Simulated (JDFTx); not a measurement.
Run report: Mg3Sb2, geometry relaxation (part 1 of 3)

- system: Mg3Sb2 (P-3m1, 5 atoms in the cell)
- method: Kohn-Sham DFT of a periodic cell, PBEsol, PseudoDojo-SR-PBEsol-0.4.1-standard, no spin polarisation (JDFTx 1.7.0 (patched build))

The structure derives from an entry of the Crystallography Open Database.

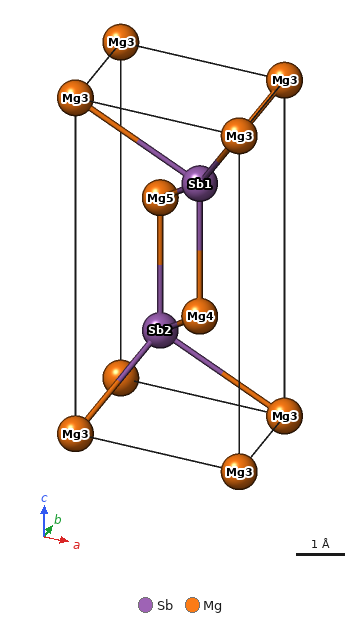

**Figure 1.** The input geometry (ball-and-stick view of the cell of the calculation, seen slightly off an axis; atoms are numbered from 1 in the order of the input). An atom can appear more than once, as a periodic image.

### The input
```
lattice \
    8.6587251030    -4.3293625515     0.0000000000 \
    0.0000000000     7.4986759035     0.0000000000 \
    0.0000000000     0.0000000000    13.6891760468
coords-type Cartesian
ion Sb     4.3293625520     2.4995586343    10.4722196758 1
ion Sb    -0.0000000004     4.9991172693     3.2169563710 1
ion Mg     0.0000000000     0.0000000000     0.0000000000 1
ion Mg     4.3293625520     2.4995586343     5.0649951373 1
ion Mg    -0.0000000004     4.9991172693     8.6241809095 1

ion-species pseudo/Sb.upf
ion-species pseudo/Mg.upf
elec-cutoff 42 336
elec-ex-corr gga-PBEsol
kpoint-folding 3 3 2
elec-smearing Fermi 0.0018374661
elec-n-bands 39
electronic-SCF nIterations 100 energyDiffThreshold 1e-09
electronic-minimize nIterations 30 energyDiffThreshold 1e-7
forces-output-coords Cartesian
lattice-minimize nIterations 40 energyDiffThreshold 1e-6

dump-name run.$VAR
dump End Ecomponents EigStats BandEigs Kpoints Forces Stress
```

Launch command:
```bash
jdftx -c 2 -i Mg3Sb2.in -o Mg3Sb2.out
```

### The program's output
```
*************** JDFTx 1.7.0 (patched build) ***************

Input parsed successfully to the following command list (including defaults):
[... the input with its defaults ...]

---------- Setting up symmetries ----------

Found 24 point-group symmetries of the bravais lattice
Found 12 space-group symmetries with basis
Applied RMS atom displacement 4.61302e-10 bohrs to make symmetries exact.

---------- Initializing the Grid ----------
R =
[      8.65873     -4.32936            0  ]
[            0      7.49868            0  ]
[            0            0      13.6892  ]
unit cell volume = 888.824
G =
[   0.725648   0.418953         -0  ]
[          0   0.837906          0  ]
[          0         -0   0.458989  ]
Minimum fftbox size, Smin = [  72  72  116  ]
Chosen fftbox size, S = [  72  72  120  ]

---------- Initializing tighter grid for wavefunction operations ----------
R =
[      8.65873     -4.32936            0  ]
[            0      7.49868            0  ]
[            0            0      13.6892  ]
unit cell volume = 888.824
G =
[   0.725648   0.418953         -0  ]
[          0   0.837906          0  ]
[          0         -0   0.458989  ]
Minimum fftbox size, Smin = [  52  52  80  ]
Chosen fftbox size, S = [  54  54  80  ]

---------- Exchange Correlation functional ----------
Initalized PBEsol GGA exchange.
Initalized PBEsol GGA correlation.

---------- Setting up pseudopotentials ----------
Width of ionic core gaussian charges (only for fluid interactions / plotting) set to 0

Reading pseudopotential file 'pseudo/Sb.upf':
  'Sb' pseudopotential, 'PBESOL' functional
  Generated using ONCVPSP code by D. R. Hamann
  15 valence electrons, 3 orbitals, 6 projectors, 1001 radial grid points, with lMax = 2
    4D    l: 2   occupation: 10.0   eigenvalue: -1.229265
    5S    l: 0   occupation:  2.0   eigenvalue: -0.473197
    5P    l: 1   occupation:  3.0   eigenvalue: -0.178030
  Core radius for overlap checks: 2.05 bohrs.

Reading pseudopotential file 'pseudo/Mg.upf':
  'Mg' pseudopotential, 'PBESOL' functional
  Generated using ONCVPSP code by D. R. Hamann
  10 valence electrons, 3 orbitals, 4 projectors, 1001 radial grid points, with lMax = 1
    2S    l: 0   occupation:  2.0   eigenvalue: -2.925002
    2P    l: 1   occupation:  6.0   eigenvalue: -1.710720
    3S    l: 0   occupation:  2.0   eigenvalue: -0.171965
  Core radius for overlap checks: 1.50 bohrs.

Initialized 2 species with 5 total atoms.

Folded 1 k-points by 3x3x2 to 18 k-points.

---------- Setting up k-points, bands, fillings ----------
Reduced to 6 k-points under symmetry.
Computing the number of bands and number of electrons
Calculating initial fillings.
nElectrons:  60.000000   nBands: 39   nStates: 6

----- Setting up reduced wavefunction bases (one per k-point) -----
average nbasis = 11552.389 , ideal nbasis = 11555.368

---------- Setting up ewald sum ----------
Optimum gaussian width for ewald sums = 2.933281 bohr.
Real space sum over 1089 unit cells with max indices [  5  5  4  ]
Reciprocal space sum over 3211 terms with max indices [  6  6  9  ]

---------- Allocating electronic variables ----------
Initializing wave functions:  linear combination of atomic orbitals
Note: number of bands (39) exceeds available atomic orbitals (33)
Sb pseudo-atom occupations:   s ( 2 )  p ( 3 )  d ( 10 )
Mg pseudo-atom occupations:   s ( 2 2 )  p ( 6 )
	FillingsUpdate:  mu: +0.335543616  nElectrons: 60.000000
LCAOMinimize: Iter:   0  F: -338.3479241676238871  |grad|_K:  4.437e-03  alpha:  1.000e+00
	FillingsUpdate:  mu: +0.322483019  nElectrons: 60.000000
LCAOMinimize: Iter:   1  F: -338.4064219532461379  |grad|_K:  8.940e-04  alpha:  5.702e-01  linmin: -3.965e-02  cgtest:  2.525e-01
LCAOMinimize: Encountered beta<0, resetting CG.
[... 8 lines of inner loops ...]
LCAOMinimize: Iter:   5  F: -338.4085908761185806  |grad|_K:  1.657e-06  alpha:  5.972e-01  linmin: -3.395e-04  cgtest: -1.489e-02
	FillingsUpdate:  mu: +0.320941190  nElectrons: 60.000000
LCAOMinimize: Iter:   6  F: -338.4085908860117229  |grad|_K:  1.482e-07  alpha:  7.889e-01  linmin: -3.347e-04  cgtest: -3.146e-03
LCAOMinimize: Converged (|Delta F|<1.000000e-06 for 2 iters).

--------- Lattice Minimization ---------

-------- Electronic minimization -----------
Will mix electronic density at each iteration.
	FillingsUpdate:  mu: +0.320941190  nElectrons: 60.000000
	FillingsUpdate:  mu: +0.284169565  nElectrons: 60.000000
SCF: Cycle:  0   F: -338.528159894195710   dF: -1.196e-01   |Residual|: 1.725e-01   |deigs|: 9.294e-02
	FillingsUpdate:  mu: +0.273619014  nElectrons: 60.000000
SCF: Cycle:  1   F: -338.628710331276125   dF: -1.006e-01   |Residual|: 6.842e-02   |deigs|: 3.592e-02
	FillingsUpdate:  mu: +0.271883408  nElectrons: 60.000000
SCF: Cycle:  2   F: -338.646611770735035   dF: -1.790e-02   |Residual|: 1.468e-02   |deigs|: 2.258e-02
	FillingsUpdate:  mu: +0.272176228  nElectrons: 60.000000
SCF: Cycle:  3   F: -338.646681758758518   dF: -6.999e-05   |Residual|: 5.594e-03   |deigs|: 1.659e-03
	FillingsUpdate:  mu: +0.272263365  nElectrons: 60.000000
SCF: Cycle:  4   F: -338.646696937427009   dF: -1.518e-05   |Residual|: 1.120e-03   |deigs|: 5.085e-04
	FillingsUpdate:  mu: +0.272265558  nElectrons: 60.000000
SCF: Cycle:  5   F: -338.646698322001896   dF: -1.385e-06   |Residual|: 5.936e-04   |deigs|: 1.490e-04
	FillingsUpdate:  mu: +0.272292832  nElectrons: 60.000000
SCF: Cycle:  6   F: -338.646698747880464   dF: -4.259e-07   |Residual|: 1.319e-04   |deigs|: 9.955e-05
	FillingsUpdate:  mu: +0.272289494  nElectrons: 60.000000
SCF: Cycle:  7   F: -338.646698917868036   dF: -1.700e-07   |Residual|: 7.404e-05   |deigs|: 3.975e-05
	FillingsUpdate:  mu: +0.272287819  nElectrons: 60.000000
SCF: Cycle:  8   F: -338.646698979212374   dF: -6.134e-08   |Residual|: 3.861e-05   |deigs|: 3.113e-05
	FillingsUpdate:  mu: +0.272288620  nElectrons: 60.000000
SCF: Cycle:  9   F: -338.646699005929577   dF: -2.672e-08   |Residual|: 1.637e-05   |deigs|: 2.721e-05
	FillingsUpdate:  mu: +0.272289337  nElectrons: 60.000000
SCF: Cycle: 10   F: -338.646699016521893   dF: -1.059e-08   |Residual|: 4.785e-06   |deigs|: 2.200e-05
	FillingsUpdate:  mu: +0.272289642  nElectrons: 60.000000
SCF: Cycle: 11   F: -338.646699023220492   dF: -6.699e-09   |Residual|: 4.338e-06   |deigs|: 2.626e-05
	FillingsUpdate:  mu: +0.272289660  nElectrons: 60.000000
SCF: Cycle: 12   F: -338.646699024835300   dF: -1.615e-09   |Residual|: 1.736e-06   |deigs|: 2.266e-05
	FillingsUpdate:  mu: +0.272289720  nElectrons: 60.000000
SCF: Cycle: 13   F: -338.646699025921919   dF: -1.087e-09   |Residual|: 1.089e-06   |deigs|: 1.061e-04
	FillingsUpdate:  mu: +0.272289758  nElectrons: 60.000000
SCF: Cycle: 14   F: -338.646699026158501   dF: -2.366e-10   |Residual|: 4.423e-07   |deigs|: 4.817e-05
	FillingsUpdate:  mu: +0.272289755  nElectrons: 60.000000
SCF: Cycle: 15   F: -338.646699026355520   dF: -1.970e-10   |Residual|: 2.774e-07   |deigs|: 3.528e-05
SCF: Converged (|Delta E|<1.000000e-09 for 2 iters).

Setting wave functions to eigenvectors of Hamiltonian
# Lattice vectors:
R =
[      8.65873     -4.32936            0  ]
[            0      7.49868            0  ]
[            0            0      13.6892  ]
unit cell volume = 888.824

# Strain tensor in Cartesian coordinates:
[            0            0            0  ]
[            0            0            0  ]
[            0            0            0  ]

# Stress tensor in Cartesian coordinates [Eh/a0^3]:
[ -3.24343e-06            0            0  ]
[            0 -3.24343e-06            0  ]
[            0            0  3.20218e-05  ]

# Ionic positions in cartesian coordinates:
ion Sb   4.329362551540000   2.499558634540000  10.472219675800002 1
ion Sb   0.000000000040000   4.999117269039999   3.216956371000001 1
ion Mg   0.000000000040000   0.000000000040000   0.000000000000001 1
ion Mg   4.329362551540000   2.499558634540000   5.064995137300002 1
ion Mg   0.000000000040000   4.999117269039999   8.624180909500001 1

# Forces in Cartesian coordinates:
force Sb  -0.000000000000000  -0.000000000000000   0.007121278729689 1
force Sb  -0.000000000000000  -0.000000000000000  -0.007121278729689 1
force Mg   0.000000000000000  -0.000000000000000  -0.000000000000000 1
force Mg   0.000000000000000   0.000000000000000  -0.003383826766177 1
force Mg  -0.000000000000000  -0.000000000000000   0.003383826766176 1

# Energy components:
   Eewald =     -183.0274349192453940
       EH =      114.0101225781559435
     Eloc =     -337.3614507544238563
      Enl =      -92.4906666145664644
      Exc =      -68.4224865407750258
 Exc_core =       20.8894651612619811
       KE =      207.7559309290933811
-------------------------------------
     Etot =     -338.6465201604993922
       TS =        0.0001788658561552
-------------------------------------
        F =     -338.6466990263555203

LatticeMinimize: Iter:   0  F: -338.646699026355520  |grad|_K:  1.154e-02

#--- Lowdin population analysis ---
# oxidation-state Sb -1.693 -1.693
# oxidation-state Mg +1.339 +1.299 +1.299

-------- Electronic minimization -----------
Will mix electronic density at each iteration.
	FillingsUpdate:  mu: +0.272289755  nElectrons: 60.000000
	FillingsUpdate:  mu: +0.272668961  nElectrons: 60.000000
SCF: Cycle:  0   F: -338.646825378513483   dF: -2.125e-05   |Residual|: 5.669e-04   |deigs|: 2.423e-05
	FillingsUpdate:  mu: +0.272662645  nElectrons: 60.000000
SCF: Cycle:  1   F: -338.646827643055587   dF: -2.265e-06   |Residual|: 3.010e-04   |deigs|: 5.388e-05
	FillingsUpdate:  mu: +0.272656115  nElectrons: 60.000000
SCF: Cycle:  2   F: -338.646828372601931   dF: -7.295e-07   |Residual|: 7.896e-05   |deigs|: 4.779e-05
	FillingsUpdate:  mu: +0.272653795  nElectrons: 60.000000
SCF: Cycle:  3   F: -338.646828419040219   dF: -4.644e-08   |Residual|: 3.950e-05   |deigs|: 6.699e-06
	FillingsUpdate:  mu: +0.272651410  nElectrons: 60.000000
SCF: Cycle:  4   F: -338.646828449784550   dF: -3.074e-08   |Residual|: 1.843e-05   |deigs|: 7.445e-06
	FillingsUpdate:  mu: +0.272651591  nElectrons: 60.000000
SCF: Cycle:  5   F: -338.646828454017793   dF: -4.233e-09   |Residual|: 8.104e-06   |deigs|: 2.565e-06
	FillingsUpdate:  mu: +0.272651151  nElectrons: 60.000000
SCF: Cycle:  6   F: -338.646828457055165   dF: -3.037e-09   |Residual|: 3.255e-06   |deigs|: 3.107e-06
	FillingsUpdate:  mu: +0.272651117  nElectrons: 60.000000
SCF: Cycle:  7   F: -338.646828457632978   dF: -5.778e-10   |Residual|: 1.839e-06   |deigs|: 8.338e-07
	FillingsUpdate:  mu: +0.272651033  nElectrons: 60.000000
SCF: Cycle:  8   F: -338.646828458129903   dF: -4.969e-10   |Residual|: 5.868e-07   |deigs|: 5.568e-07
SCF: Converged (|Delta E|<1.000000e-09 for 2 iters).

Setting wave functions to eigenvectors of Hamiltonian
LatticeMinimize: 	Wolfe criterion not satisfied: alpha: 1  (E-E0)/|gdotd0|: -0.971211  gdotd/gdotd0: 0.942183 (taking cubic step)

-------- Electronic minimization -----------
Will mix electronic density at each iteration.
	FillingsUpdate:  mu: +0.272651033  nElectrons: 60.000000
	FillingsUpdate:  mu: +0.273406315  nElectrons: 60.000000
SCF: Cycle:  0   F: -338.647052929950291   dF: -8.558e-05   |Residual|: 1.119e-03   |deigs|: 3.934e-05
	FillingsUpdate:  mu: +0.273392910  nElectrons: 60.000000
SCF: Cycle:  1   F: -338.647061583221500   dF: -8.653e-06   |Residual|: 6.081e-04   |deigs|: 1.047e-04
	FillingsUpdate:  mu: +0.273377907  nElectrons: 60.000000
SCF: Cycle:  2   F: -338.647064409259940   dF: -2.826e-06   |Residual|: 1.604e-04   |deigs|: 9.358e-05
	FillingsUpdate:  mu: +0.273374125  nElectrons: 60.000000
SCF: Cycle:  3   F: -338.647064555704617   dF: -1.464e-07   |Residual|: 8.068e-05   |deigs|: 1.257e-05
	FillingsUpdate:  mu: +0.273369354  nElectrons: 60.000000
SCF: Cycle:  4   F: -338.647064655154338   dF: -9.945e-08   |Residual|: 3.430e-05   |deigs|: 6.263e-06
	FillingsUpdate:  mu: +0.273369200  nElectrons: 60.000000
SCF: Cycle:  5   F: -338.647064668750261   dF: -1.360e-08   |Residual|: 1.921e-05   |deigs|: 2.400e-06
	FillingsUpdate:  mu: +0.273368578  nElectrons: 60.000000
SCF: Cycle:  6   F: -338.647064678533354   dF: -9.783e-09   |Residual|: 6.324e-06   |deigs|: 2.115e-06
	FillingsUpdate:  mu: +0.273368459  nElectrons: 60.000000
SCF: Cycle:  7   F: -338.647064680603705   dF: -2.070e-09   |Residual|: 2.283e-06   |deigs|: 4.049e-07
	FillingsUpdate:  mu: +0.273368315  nElectrons: 60.000000
SCF: Cycle:  8   F: -338.647064681970278   dF: -1.367e-09   |Residual|: 1.145e-06   |deigs|: 3.187e-07
	FillingsUpdate:  mu: +0.273368307  nElectrons: 60.000000
SCF: Cycle:  9   F: -338.647064682322082   dF: -3.518e-10   |Residual|: 3.227e-07   |deigs|: 1.284e-07
	FillingsUpdate:  mu: +0.273368300  nElectrons: 60.000000
SCF: Cycle: 10   F: -338.647064682561052   dF: -2.390e-10   |Residual|: 3.401e-07   |deigs|: 1.018e-07
SCF: Converged (|Delta E|<1.000000e-09 for 2 iters).

Setting wave functions to eigenvectors of Hamiltonian
# Lattice vectors:
R =
[      8.65954     -4.32977            0  ]
[            0      7.49938            0  ]
[            0            0      13.6765  ]
unit cell volume = 888.17

# Strain tensor in Cartesian coordinates:
[  9.35564e-05            0            0  ]
[            0  9.35564e-05            0  ]
[            0            0 -0.000923458  ]

# Stress tensor in Cartesian coordinates [Eh/a0^3]:
[ -2.39234e-06            0            0  ]
[            0 -2.39234e-06            0  ]
[            0            0   3.6206e-05  ]

# Ionic positions in cartesian coordinates:
ion Sb   4.329767590939033   2.499792484146057  10.483897512049657 1
ion Sb   0.000000000040004   4.999584968252111   3.192637157403176 1
ion Mg   0.000000000040004   0.000000000040004   0.000000000000001 1
ion Mg   4.329767590939033   2.499792484146057   5.050173639488455 1
ion Mg   0.000000000040004   4.999584968252111   8.626361029964380 1

# Forces in Cartesian coordinates:
force Sb   0.000000000000000  -0.000000000000000   0.005786093907138 1
force Sb  -0.000000000000000   0.000000000000000  -0.005786093907138 1
force Mg  -0.000000000000000   0.000000000000000  -0.000000000000000 1
force Mg  -0.000000000000000  -0.000000000000000  -0.002693671798574 1
force Mg   0.000000000000000   0.000000000000000   0.002693671798574 1

# Energy components:
   Eewald =     -183.1683071349203829
       EH =      113.8893251766366745
     Eloc =     -337.0985358821073987
      Enl =      -92.4912696844836972
      Exc =      -68.4218165313334623
 Exc_core =       20.8894651376302676
       KE =      207.7542645809996316
-------------------------------------
     Etot =     -338.6468743375783674
       TS =        0.0001903449826557
-------------------------------------
        F =     -338.6470646825610515

LatticeMinimize: Iter:   1  F: -338.647064682561052  |grad|_K:  9.631e-03  alpha:  3.000e+00  linmin: -2.959e-01

#--- Lowdin population analysis ---
# oxidation-state Sb -1.691 -1.691
# oxidation-state Mg +1.341 +1.297 +1.297
```

The PBEsol cell relaxation behind this (5 atoms in its input) took 5.7 min of wall time on 2 threads of Arm Neoverse V2. The host was shared with other jobs.
